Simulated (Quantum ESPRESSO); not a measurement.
# Hf (Hafnium): converging a phonon run, part 2 of 8

Wanted: convergence of the phonon frequencies of Hf (Hafnium).

Quantum ESPRESSO 7.5; DFT LDA, scalar-relativistic, plane waves, PseudoDojo norm-conserving pseudopotentials.

So far. Step 2 (A probe with smearing): No gap opens on this mesh, so smearing is kept; the start stands at -8.6 GPa. Step 4 (Self-consistent run for the response): The cell stands at -0.005 GPa, close enough for phonons. The relaxed cell has a = 3.107, c = 4.922 Å (conventional setting).

## (5) Linear response at Γ

At q = 0 one unit cell holds all displacements; symmetry groups them into irreducible representations that are solved one by one. With smeared occupations no response to a homogeneous field can be asked.

ph.in

```
phonons
&inputph
   prefix = 'x'
   outdir = './tmp'
   fildyn = 'g.dyn'
   tr2_ph = 1.0d-18
   alpha_mix(1) = 0.4
   nmix_ph = 8
/
0.000000000000 0.000000000000 0.000000000000
```

The run is started by

```sh
> OMP_NUM_THREADS=1 mpirun -n 4 ph.x -nk 4 -in ph.in > ph.out
```

Output:

```text
[banners, grids, parts of the stress and lines that vanish by symmetry left out]
[banner, memory and clock lines left out]
Program PHONON v.7.5

     ./tmp/x.save/

     IMPORTANT: XC functional enforced from input :
     Exchange-correlation= PW
                           (   1   4   0   0   0   0   0)
     Any further DFT definition will be discarded
     Please, verify this is what you really want

     G-vector sticks info

     Reading collected, re-writing distributed wavefunctions in ./tmp/

     Number and degeneracy of irreps per q-point
       N         xq(1)         xq(2)         xq(3)   N irreps
       1   0.000000000   0.000000000   0.000000000       4
        1   2   1   2

     Calculation of q =    0.0000000   0.0000000   0.0000000

     phonons

     bravais-lattice index     =            4
     lattice parameter (alat)  =       5.8722  a.u.
     unit-cell volume          =     277.7592 (a.u.)^3
     number of atoms/cell      =            2
     number of atomic types    =            1
     kinetic-energy cut-off    =      58.0000  Ry
     charge density cut-off    =     232.0000  Ry
     convergence threshold     =      1.0E-18
     beta                      =       0.4000
     number of iterations used =            8
     Exchange-correlation= PW
                           (   1   4   0   0   0   0   0)

     celldm(1)=    5.87218  celldm(2)=    0.00000  celldm(3)=    1.58395
     celldm(4)=    0.00000  celldm(5)=    0.00000  celldm(6)=    0.00000

     crystal axes: (cart. coord. in units of alat)
               a(1) = (  1.0000  0.0000  0.0000 )
               a(2) = ( -0.5000  0.8660  0.0000 )
               a(3) = (  0.0000  0.0000  1.5839 )

     reciprocal axes: (cart. coord. in units 2 pi/alat)
               b(1) = (  1.0000  0.5774 -0.0000 )
               b(2) = (  0.0000  1.1547  0.0000 )
               b(3) = (  0.0000 -0.0000  0.6313 )

     Atoms inside the unit cell:

     Cartesian axes

     site n.  atom      mass           positions (alat units)
        1  Hf    178.4900   tau(    1) = (   -0.00000    0.57735    0.39599  )
        2  Hf    178.4900   tau(    2) = (    0.50000    0.28868    1.18796  )

     Computing dynamical matrix for
                    q = (   0.0000000   0.0000000   0.0000000 )

     25 Sym.Ops. (with q -> -q+G )

     G cutoff =  202.6405  (  16611 G-vectors)     FFT grid: ( 30, 30, 48)

     number of k points=   135  Marzari-Vanderbilt smearing, width (Ry)=  0.0200

     PseudoPot. # 1 for Hf read from file:
     ./pseudo/Hf.upf
     Pseudo is Norm-conserving + core correction, Zval = 12.0
     Using radial grid of 1618 points,  8 beta functions with:
                l(1) =   0
                l(2) =   0
                l(3) =   1
                l(4) =   1
                l(5) =   2
                l(6) =   2
                l(7) =   3
                l(8) =   3

     Mode symmetry, D_6h(6/mmm) point group:

     Atomic displacements:
     There are    4 irreducible representations

     Representation     1      1 modes -  To be done

     Representation     2      2 modes -  To be done

     Representation     3      1 modes -  To be done

     Representation     4      2 modes -  To be done

     Alpha used in Ewald sum =   2.2000

     Representation #   1 mode #   1

     Self-consistent Calculation
      iter #   1   av.it.:   7.3
      thresh= 1.000E-02 alpha_mix =  0.400 |ddv_scf|^2 =  4.587E-04
      iter #   2   av.it.:   8.9
      thresh= 2.142E-03 alpha_mix =  0.400 |ddv_scf|^2 =  1.400E-04
      iter #   3   av.it.:   8.5
      thresh= 1.183E-03 alpha_mix =  0.400 |ddv_scf|^2 =  4.929E-08
      iter #   4   av.it.:  10.1
      thresh= 2.220E-05 alpha_mix =  0.400 |ddv_scf|^2 =  2.546E-09
      iter #   5   av.it.:   9.8
      thresh= 5.046E-06 alpha_mix =  0.400 |ddv_scf|^2 =  2.031E-10
      iter #   6   av.it.:  10.4
      thresh= 1.425E-06 alpha_mix =  0.400 |ddv_scf|^2 =  1.170E-12
      iter #   7   av.it.:  10.0
      thresh= 1.082E-07 alpha_mix =  0.400 |ddv_scf|^2 =  3.448E-14
      iter #   8   av.it.:  10.0
      thresh= 1.857E-08 alpha_mix =  0.400 |ddv_scf|^2 =  1.933E-15
      iter #   9   av.it.:  10.1
      thresh= 4.397E-09 alpha_mix =  0.400 |ddv_scf|^2 =  7.892E-19

     End of self-consistent calculation

     Convergence has been achieved

     Representation #   2 modes #   2   3

     Self-consistent Calculation
      iter #   1   av.it.:   6.5
      thresh= 1.000E-02 alpha_mix =  0.400 |ddv_scf|^2 =  2.161E-06
      iter #   2   av.it.:  10.1
      thresh= 1.470E-04 alpha_mix =  0.400 |ddv_scf|^2 =  2.182E-07
      iter #   3   av.it.:  10.6
      thresh= 4.671E-05 alpha_mix =  0.400 |ddv_scf|^2 =  2.240E-09
      iter #   4   av.it.:  11.4
      thresh= 4.733E-06 alpha_mix =  0.400 |ddv_scf|^2 =  1.037E-11
      iter #   5   av.it.:  10.9
      thresh= 3.221E-07 alpha_mix =  0.400 |ddv_scf|^2 =  2.203E-12
[...]
End of self-consistent calculation

     Convergence has been achieved

     Representation #   3 mode #   4

     Self-consistent Calculation
[...]
End of self-consistent calculation

     Convergence has been achieved

     Representation #   4 modes #   5   6

     Self-consistent Calculation
[...]
iter #   3   av.it.:  10.4
      thresh= 4.373E-05 alpha_mix =  0.400 |ddv_scf|^2 =  2.421E-09
      iter #   4   av.it.:  11.2
      thresh= 4.920E-06 alpha_mix =  0.400 |ddv_scf|^2 =  2.415E-11
      iter #   5   av.it.:  11.5
      thresh= 4.915E-07 alpha_mix =  0.400 |ddv_scf|^2 =  8.494E-13
      iter #   6   av.it.:  11.1
      thresh= 9.216E-08 alpha_mix =  0.400 |ddv_scf|^2 =  1.512E-13
      iter #   7   av.it.:  11.1
      thresh= 3.889E-08 alpha_mix =  0.400 |ddv_scf|^2 =  7.268E-16
      iter #   8   av.it.:  11.5
      thresh= 2.696E-09 alpha_mix =  0.400 |ddv_scf|^2 =  1.576E-17
      iter #   9   av.it.:  11.4
      thresh= 3.970E-10 alpha_mix =  0.400 |ddv_scf|^2 =  6.236E-19

     End of self-consistent calculation

     Convergence has been achieved

     Number of q in the star =    1
     List of q in the star:
          1   0.000000000   0.000000000   0.000000000

     Diagonalizing the dynamical matrix

     q = (    0.000000000   0.000000000   0.000000000 )

 **************************************************************************
     freq (    1) =       0.008151 [THz] =       0.271874 [cm-1]
     freq (    2) =       0.018392 [THz] =       0.613494 [cm-1]
     freq (    3) =       0.018392 [THz] =       0.613494 [cm-1]
     freq (    4) =       2.162245 [THz] =      72.124715 [cm-1]
     freq (    5) =       2.162245 [THz] =      72.124715 [cm-1]
     freq (    6) =       3.414089 [THz] =     113.881738 [cm-1]
 **************************************************************************

     Mode symmetry, D_6h(6/mmm) point group:

     freq (   1-   1) =          0.3  [cm-1]   --> A_2u            I
     freq (   2-   3) =          0.6  [cm-1]   --> E_1u            I
     freq (   4-   5) =         72.1  [cm-1]   --> E_2g            R
     freq (   6-   6) =        113.9  [cm-1]   --> B_1g
```

It took 3.7 min on 4 MPI ranks of Arm Neoverse V2, shared host; 15 min of CPU time.

Numbers from this step:

| Property | Result |
| --- | --- |
| largest acoustic frequency at the zone centre before the sum rule | 0.61 cm⁻¹ |
| highest optical zone-centre mode (no LO-TO term) | 113.9 cm⁻¹ |
| lowest optical zone-centre mode | 72.12 cm⁻¹ |

The acoustic modes at Γ come out as far as 0.6 cm⁻¹ from zero, where they should vanish, a small numerical error.

## (6) Modes with the sum rule

A rigid shift of the crystal must cost nothing, but grids and finite bases break this; the acoustic sum rule is imposed before the matrix is diagonalised again.

dynmat.in

```
&input
   fildyn = 'g.dyn'
   asr = 'crystal'
   fileig = 'dynmat.eig'
/
```

The run is started by

```sh
> dynmat.x -in dynmat.in > dynmat.out
```

Output:

```text
[banner, memory and clock lines left out]
Program DYNMAT v.7.5

     Reading Dynamical Matrix from file g.dyn
     ...Force constants read
     ...epsilon and Z* not read (not found on file)
     Acoustic Sum Rule: || Z*(ASR) - Z*(orig)|| =    0.000000E+00
     Acoustic Sum Rule: ||dyn(ASR) - dyn(orig)||=    7.253468E-06
     A direction for q was not specified:TO-LO splitting will be absent

     Polarizability (A^3 units)
     multiply by 1.000000 for Clausius-Mossotti correction
         0.000000    0.000000    0.000000
         0.000000    0.000000    0.000000
         0.000000    0.000000    0.000000

     IR activities are in (D/A)^2/amu units

# mode   [cm-1]    [THz]      IR
    1     -0.00   -0.0000    0.0000
    2      0.00    0.0000    0.0000
    3      0.00    0.0000    0.0000
    4     72.12    2.1622    0.0000
    5     72.12    2.1622    0.0000
    6    113.88    3.4141    0.0000
```

Wall time 0.47 s (1 thread).

Unit eigenvectors of the mass-weighted matrix after the sum rule; no LO-TO term. Modes at Γ:

| mode | frequency (cm⁻¹) | symmetry |
| --- | --- | --- |
| 1 | 0.0 | acoustic |
| 2 | 0.0 | acoustic |
| 3 | 0.0 | acoustic |
| 4 | 72.1 | E2g |
| 5 | 72.1 | E2g |
| 6 | 113.9 | B1g |

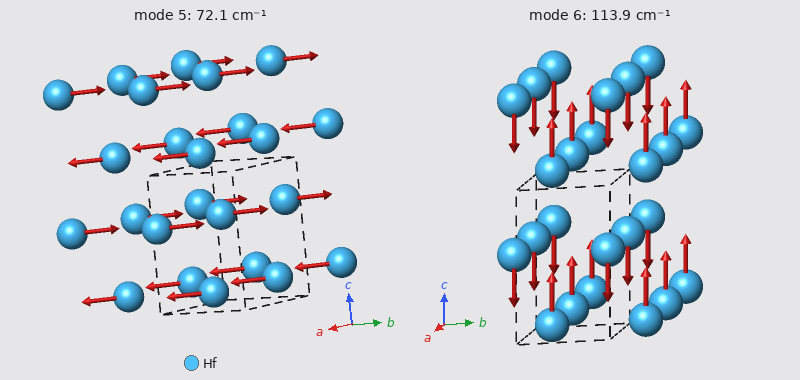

Displacement patterns of modes 5 and 6 at Γ; arrows are exaggerated. 3×2×2 cells are drawn.

The rule moves no optical mode by more than 0.1 cm⁻¹.

## (7) Ground state, cutoff 20 Ry

Energy, stress and frequencies converge at unlike rates, so the cutoff is scanned on the frequencies themselves.

scf.in

```
&control
   calculation = 'scf'
   prefix = 'x'
   outdir = './tmp'
   pseudo_dir = './pseudo'
   tprnfor = .true.
   tstress = .true.
/
&system
   ibrav = 4
   celldm(1) = 5.87217501
   celldm(3) = 1.58394751
   nat = 2
   ntyp = 1
   ecutwfc = 20.0
   occupations = 'smearing'
   smearing = 'mv'
   degauss = 0.02
/
&electrons
   conv_thr = 1.0d-12
   mixing_beta = 0.7
   electron_maxstep = 100
/
ATOMIC_SPECIES
 Hf    178.4900  Hf.upf
ATOMIC_POSITIONS crystal
 Hf     0.333333333   0.666666667   0.250000000
 Hf     0.666666667   0.333333333   0.750000000
K_POINTS automatic
 15 15 8 0 0 0
```

The run is started by

```sh
> OMP_NUM_THREADS=1 mpirun -n 4 pw.x -nk 4 -in scf.in > scf.out
```

Output:

```text
[banners, grids, parts of the stress and lines that vanish by symmetry left out]
[banner, memory and clock lines left out]
Program PWSCF v.7.5

[...]
kinetic-energy cutoff     =      20.0000  Ry
     charge density cutoff     =      80.0000  Ry
     scf convergence threshold =      1.0E-12
[...]
Exchange-correlation= SLA  PW   NOGX NOGC
                           (   1   4   0   0   0   0   0)
[...]
24 Sym. Ops., with inversion, found (12 have fractional translation)
[...]
number of k points=   135  Marzari-Vanderbilt smearing, width (Ry)=  0.0200
[...]
End of self-consistent calculation
[...]
the Fermi energy is    15.7347 ev
!    total energy              =    -225.15250387 Ry
[...]
convergence has been achieved in   8 iterations
[...]
atom    1 type  1   force =     0.00000000   -0.00000000    0.00000000
     atom    2 type  1   force =     0.00000000    0.00000000    0.00000000
     Total force =     0.000000     Total SCF correction =     0.000000
[...]
total   stress  (Ry/bohr**3)                   (kbar)     P=     -552.54
[...]
XML data file, charge density, pseudopotentials, collected wavefunctions
```

Run time: 4 s. Hardware: 4 MPI ranks.

## (8) Zone-centre response, cutoff 20 Ry

It starts from a fresh copy of the ground state of step 7.

Edit ph.in of step 5 so:

```diff
@@ -4,3 +4,3 @@
    outdir = './tmp'
-   fildyn = 'g.dyn'
+   fildyn = 's.dyn'
    tr2_ph = 1.0d-18
```

The run is started by

```sh
> OMP_NUM_THREADS=1 mpirun -n 4 ph.x -nk 4 -in ph.in > ph.out
```

Output:

```text
[banners, grids, parts of the stress and lines that vanish by symmetry left out]
[banner, memory and clock lines left out]
Program PHONON v.7.5

[...]
Exchange-correlation= PW
                           (   1   4   0   0   0   0   0)
[...]
kinetic-energy cut-off    =      20.0000  Ry
     charge density cut-off    =      80.0000  Ry
     convergence threshold     =      1.0E-18
[...]
Exchange-correlation= PW
                           (   1   4   0   0   0   0   0)
[...]
q = (   0.0000000   0.0000000   0.0000000 )
     25 Sym.Ops. (with q -> -q+G )
     G cutoff =   69.8760  (   3417 G-vectors)     FFT grid: ( 18, 18, 30)
     number of k points=   135  Marzari-Vanderbilt smearing, width (Ry)=  0.0200
[...]
Mode symmetry, D_6h(6/mmm) point group:
[...]
Representation #   1 mode #   1
[...]
End of self-consistent calculation
     Convergence has been achieved
     Representation #   2 modes #   2   3
[...]
End of self-consistent calculation
     Convergence has been achieved
     Representation #   3 mode #   4
[...]
End of self-consistent calculation
     Convergence has been achieved
     Representation #   4 modes #   5   6
[...]
End of self-consistent calculation
     Convergence has been achieved
[...]
q = (    0.000000000   0.000000000   0.000000000 )
[...]
freq (    1) =       0.001710 [THz] =       0.057045 [cm-1]
     freq (    2) =       0.001710 [THz] =       0.057045 [cm-1]
     freq (    3) =       0.012061 [THz] =       0.402318 [cm-1]
     freq (    4) =       2.148249 [THz] =      71.657881 [cm-1]
     freq (    5) =       2.148249 [THz] =      71.657881 [cm-1]
     freq (    6) =       3.678580 [THz] =     122.704227 [cm-1]
[...]
Mode symmetry, D_6h(6/mmm) point group:
     freq (   1-   2) =          0.1  [cm-1]   --> E_1u            I
     freq (   3-   3) =          0.4  [cm-1]   --> A_2u            I
     freq (   4-   5) =         71.7  [cm-1]   --> E_2g            R
     freq (   6-   6) =        122.7  [cm-1]   --> B_1g
```

Run time: 53 s. Hardware: 4 MPI ranks.

## (9) Ground state, cutoff 29 Ry

Edit scf.in of step 7 so:

```diff
@@ -14,3 +14,3 @@
    ntyp = 1
-   ecutwfc = 20.0
+   ecutwfc = 29.0
    occupations = 'smearing'
```

The run is started by

```sh
> OMP_NUM_THREADS=1 mpirun -n 4 pw.x -nk 4 -in scf.in > scf.out
```

Output:

```text
[banners, grids, parts of the stress and lines that vanish by symmetry left out]
[banner, memory and clock lines left out]
Program PWSCF v.7.5

[...]
kinetic-energy cutoff     =      29.0000  Ry
     charge density cutoff     =     116.0000  Ry
     scf convergence threshold =      1.0E-12
[...]
Exchange-correlation= SLA  PW   NOGX NOGC
                           (   1   4   0   0   0   0   0)
[...]
24 Sym. Ops., with inversion, found (12 have fractional translation)
[...]
number of k points=   135  Marzari-Vanderbilt smearing, width (Ry)=  0.0200
[...]
End of self-consistent calculation
[...]
the Fermi energy is    15.6933 ev
!    total energy              =    -225.61013707 Ry
[...]
convergence has been achieved in   8 iterations
[...]
atom    1 type  1   force =     0.00000000   -0.00000000    0.00000000
     atom    2 type  1   force =    -0.00000000   -0.00000000    0.00000000
     Total force =     0.000000     Total SCF correction =     0.000000
[...]
total   stress  (Ry/bohr**3)                   (kbar)     P=     -302.84
[...]
XML data file, charge density, pseudopotentials, collected wavefunctions
```

Elapsed: 6.2 s, on 4 MPI ranks.

## (10) Zone-centre response, cutoff 29 Ry

It starts from a fresh copy of the ground state of step 9.

ph.in is that of step 8.

The run is started by

```sh
> OMP_NUM_THREADS=1 mpirun -n 4 ph.x -nk 4 -in ph.in > ph.out
```

Output:

```text
[banners, grids, parts of the stress and lines that vanish by symmetry left out]
[banner, memory and clock lines left out]
Program PHONON v.7.5

[...]
Exchange-correlation= PW
                           (   1   4   0   0   0   0   0)
[...]
kinetic-energy cut-off    =      29.0000  Ry
     charge density cut-off    =     116.0000  Ry
     convergence threshold     =      1.0E-18
[...]
Exchange-correlation= PW
                           (   1   4   0   0   0   0   0)
[...]
q = (   0.0000000   0.0000000   0.0000000 )
     25 Sym.Ops. (with q -> -q+G )
     G cutoff =  101.3202  (   5821 G-vectors)     FFT grid: ( 24, 24, 32)
     number of k points=   135  Marzari-Vanderbilt smearing, width (Ry)=  0.0200
[...]
Mode symmetry, D_6h(6/mmm) point group:
[...]
Representation #   1 mode #   1
[...]
End of self-consistent calculation
     Convergence has been achieved
     Representation #   2 modes #   2   3
[...]
End of self-consistent calculation
     Convergence has been achieved
     Representation #   3 mode #   4
[...]
End of self-consistent calculation
     Convergence has been achieved
     Representation #   4 modes #   5   6
[...]
End of self-consistent calculation
     Convergence has been achieved
[...]
q = (    0.000000000   0.000000000   0.000000000 )
[...]
freq (    1) =      -0.008802 [THz] =      -0.293602 [cm-1]
     freq (    2) =      -0.008802 [THz] =      -0.293602 [cm-1]
     freq (    3) =      -0.003775 [THz] =      -0.125909 [cm-1]
     freq (    4) =       2.129063 [THz] =      71.017898 [cm-1]
     freq (    5) =       2.129063 [THz] =      71.017898 [cm-1]
     freq (    6) =       3.481057 [THz] =     116.115575 [cm-1]
[...]
Mode symmetry, D_6h(6/mmm) point group:
     freq (   1-   2) =         -0.3  [cm-1]   --> E_1u            I
     freq (   3-   3) =         -0.1  [cm-1]   --> A_2u            I
     freq (   4-   5) =         71.0  [cm-1]   --> E_2g            R
     freq (   6-   6) =        116.1  [cm-1]   --> B_1g
```

It took 87 s on 4 MPI ranks.

## (11) Self-consistent run for the response, cutoff 38 Ry

Edit scf.in of step 9 so:

```diff
@@ -14,3 +14,3 @@
    ntyp = 1
-   ecutwfc = 29.0
+   ecutwfc = 38.0
    occupations = 'smearing'
```

The run is started by

```sh
> OMP_NUM_THREADS=1 mpirun -n 4 pw.x -nk 4 -in scf.in > scf.out
```

Output:

```text
[banners, grids, parts of the stress and lines that vanish by symmetry left out]
[banner, memory and clock lines left out]
Program PWSCF v.7.5

[...]
kinetic-energy cutoff     =      38.0000  Ry
     charge density cutoff     =     152.0000  Ry
     scf convergence threshold =      1.0E-12
[...]
Exchange-correlation= SLA  PW   NOGX NOGC
                           (   1   4   0   0   0   0   0)
[...]
24 Sym. Ops., with inversion, found (12 have fractional translation)
[...]
number of k points=   135  Marzari-Vanderbilt smearing, width (Ry)=  0.0200
[...]
End of self-consistent calculation
[...]
the Fermi energy is    15.6919 ev
!    total energy              =    -225.75901742 Ry
[...]
convergence has been achieved in   8 iterations
[...]
atom    1 type  1   force =     0.00000000    0.00000000    0.00000000
     atom    2 type  1   force =     0.00000000    0.00000000    0.00000000
     Total force =     0.000000     Total SCF correction =     0.000000
[...]
total   stress  (Ry/bohr**3)                   (kbar)     P=      -94.47
[...]
XML data file, charge density, pseudopotentials, collected wavefunctions
```

Wall time 8.9 s (4 MPI ranks); 35 s of CPU time.

## (12) Linear response at Γ, cutoff 38 Ry

It starts from a fresh copy of the ground state of step 11.

ph.in is that of step 10.

The run is started by

```sh
> OMP_NUM_THREADS=1 mpirun -n 4 ph.x -nk 4 -in ph.in > ph.out
```

Output:

```text
[banners, grids, parts of the stress and lines that vanish by symmetry left out]
[banner, memory and clock lines left out]
Program PHONON v.7.5

[...]
Exchange-correlation= PW
                           (   1   4   0   0   0   0   0)
[...]
kinetic-energy cut-off    =      38.0000  Ry
     charge density cut-off    =     152.0000  Ry
     convergence threshold     =      1.0E-18
[...]
Exchange-correlation= PW
                           (   1   4   0   0   0   0   0)
[...]
q = (   0.0000000   0.0000000   0.0000000 )
     25 Sym.Ops. (with q -> -q+G )
     G cutoff =  132.7645  (   8845 G-vectors)     FFT grid: ( 24, 24, 40)
     number of k points=   135  Marzari-Vanderbilt smearing, width (Ry)=  0.0200
[...]
Mode symmetry, D_6h(6/mmm) point group:
[...]
Representation #   1 mode #   1
[...]
End of self-consistent calculation
     Convergence has been achieved
     Representation #   2 modes #   2   3
[...]
End of self-consistent calculation
     Convergence has been achieved
     Representation #   3 mode #   4
[...]
End of self-consistent calculation
     Convergence has been achieved
     Representation #   4 modes #   5   6
[...]
End of self-consistent calculation
     Convergence has been achieved
[...]
q = (    0.000000000   0.000000000   0.000000000 )
[...]
freq (    1) =      -0.006484 [THz] =      -0.216271 [cm-1]
     freq (    2) =      -0.006484 [THz] =      -0.216271 [cm-1]
     freq (    3) =       0.006525 [THz] =       0.217639 [cm-1]
     freq (    4) =       2.161259 [THz] =      72.091833 [cm-1]
     freq (    5) =       2.161259 [THz] =      72.091833 [cm-1]
     freq (    6) =       3.452400 [THz] =     115.159666 [cm-1]
[...]
Mode symmetry, D_6h(6/mmm) point group:
     freq (   1-   2) =         -0.2  [cm-1]   --> E_1u            I
     freq (   3-   3) =          0.2  [cm-1]   --> A_2u            I
     freq (   4-   5) =         72.1  [cm-1]   --> E_2g            R
     freq (   6-   6) =        115.2  [cm-1]   --> B_1g
```

Run time: 2.1 min. Hardware: 4 MPI ranks; 8.6 min of CPU time.

[end of part 2 of 8]

[Host names and launcher messages were left out of these logs when they were recorded.]

[Logs are printed without paths, hosts, clocks, repeated set-up lines and the standing remarks that a program may print on its own settings, such as how far it seeks lower states.]

[Hosts, paths, dates, database ids (printed as entryN), source tags and the programs' standing remarks are cut or masked in the printed files.]
